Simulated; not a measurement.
# Ionisation of Sr: one atom, several choices of functional

Aim: the ionisation energy of Sr ([Kr] 5s2) to Sr⁺ ([Kr] 5s1) for each choice of functional, and which comes nearest the tabulated value.

Program: a radial shooting solver on a logarithmic mesh, Libxc functionals. Level of theory: Dirac Kohn-Sham, spin-unpolarised, spherical densities, point nucleus. These are calculated values, not measurements, unless marked.

### 1 The atom as given

- element: strontium (Z = 38)
- charge: 0
- electrons: 38
- configuration: [Kr] 5s2
- ion: Sr⁺, [Kr] 5s1
- choices: B86b exchange with PBE correlation; RPBE; HCTH/407; PW91; AM05; LDA (Slater exchange, VWN5 correlation); exchange-only LDA

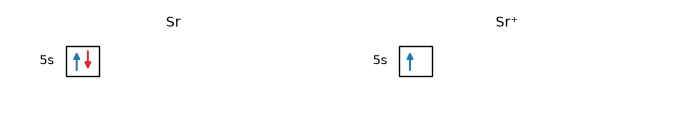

The shells outside the core, filled by Hund's rule for the drawing.

### 2 B86b exchange with PBE correlation: Sr

Input:

```text
Z 38
configuration [Kr] 5s2
relativity Dirac
functional b86_mgc,pbe
spin unpolarised
j_filling average
nucleus point
c 137.035999084
```

### 3 B86b exchange with PBE correlation: Sr⁺

Input: that of step 2 with these lines changed.

```diff
@@ -1,3 +1,3 @@
 Z 38
-configuration [Kr] 5s2
+configuration [Kr] 5s1
 relativity Dirac
```

### 4 RPBE: Sr

Input:

```text
Z 38
configuration [Kr] 5s2
relativity Dirac
functional rpbe,pbe
spin unpolarised
j_filling average
nucleus point
c 137.035999084
```

### 5 RPBE: Sr⁺

Input: that of step 4 with these lines changed.

```diff
@@ -1,3 +1,3 @@
 Z 38
-configuration [Kr] 5s2
+configuration [Kr] 5s1
 relativity Dirac
```

### 6 HCTH/407: Sr

Input:

```text
Z 38
configuration [Kr] 5s2
relativity Dirac
functional hcth_407
spin unpolarised
j_filling average
nucleus point
c 137.035999084
```

### 7 HCTH/407: Sr⁺

Input: that of step 6 with these lines changed.

```diff
@@ -1,3 +1,3 @@
 Z 38
-configuration [Kr] 5s2
+configuration [Kr] 5s1
 relativity Dirac
```

### 8 PW91: Sr

Input:

```text
Z 38
configuration [Kr] 5s2
relativity Dirac
functional pw91,pw91
spin unpolarised
j_filling average
nucleus point
c 137.035999084
```

### 9 PW91: Sr⁺

Input: that of step 8 with these lines changed.

```diff
@@ -1,3 +1,3 @@
 Z 38
-configuration [Kr] 5s2
+configuration [Kr] 5s1
 relativity Dirac
```

### 10 AM05: Sr

Input:

```text
Z 38
configuration [Kr] 5s2
relativity Dirac
functional am05,am05
spin unpolarised
j_filling average
nucleus point
c 137.035999084
```

### 11 AM05: Sr⁺

Input: that of step 10 with these lines changed.

```diff
@@ -1,3 +1,3 @@
 Z 38
-configuration [Kr] 5s2
+configuration [Kr] 5s1
 relativity Dirac
```

### 12 LDA (Slater exchange, VWN5 correlation): Sr

Input:

```text
Z 38
configuration [Kr] 5s2
relativity Dirac
functional lda,vwn5
spin unpolarised
j_filling average
nucleus point
c 137.035999084
```

### 13 LDA (Slater exchange, VWN5 correlation): Sr⁺

Input: that of step 12 with these lines changed.

```diff
@@ -1,3 +1,3 @@
 Z 38
-configuration [Kr] 5s2
+configuration [Kr] 5s1
 relativity Dirac
```

### 14 exchange-only LDA: Sr

Input:

```text
Z 38
configuration [Kr] 5s2
relativity Dirac
functional lda,
spin unpolarised
j_filling average
nucleus point
c 137.035999084
```

### 15 exchange-only LDA: Sr⁺

Input: that of step 14 with these lines changed.

```diff
@@ -1,3 +1,3 @@
 Z 38
-configuration [Kr] 5s2
+configuration [Kr] 5s1
 relativity Dirac
```

What does the calculation give? Wanted: for each run, functional; E(Sr); Δ-SCF; −ε(HOMO); <r> HOMO; error.

The runs gave:

```tsv
functional	E(Sr) (hartree)	Δ-SCF (eV)	−ε(HOMO) (eV)	<r> HOMO (bohr)	error (eV)
B86b exchange with PBE correlation	-3180.29052	5.910	3.544	4.323	+0.21
RPBE	-3180.05428	5.803	3.484	4.378	+0.11
HCTH/407	-3181.89255	5.860	3.528	4.407	+0.16
PW91	-3180.40760	5.918	3.558	4.325	+0.22
AM05	-3176.30030	5.838	3.480	4.328	+0.14
LDA (Slater exchange, VWN5 correlation)	-3176.13523	6.057	3.639	4.273	+0.36
exchange-only LDA	-3172.67070	5.215	2.842	4.409	-0.48
```

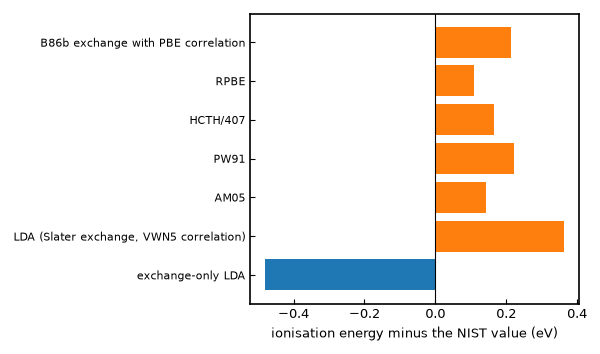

Each choice against the tabulated value.

The NIST Atomic Spectra Database lists 5.695 eV (measured). Nearest is RPBE (+0.11 eV off), farthest exchange-only LDA (-0.48 eV). The ionisation energies span 0.84 eV, the total energies of Sr 251 eV: most of the change in the total cancels in the difference. Spin polarisation and multiplet splitting are left out, so open shells lie too high by an amount that depends on their filling.

**Sources of the measured values.**

NIST Atomic Spectra Database reports: ionisation energy of Sr 5.69487 eV.

Time and hardware: 14 timed runs behind this took 0.14 to 0.16 s of wall time each (median 0.16 s), on one thread (processor not recorded).
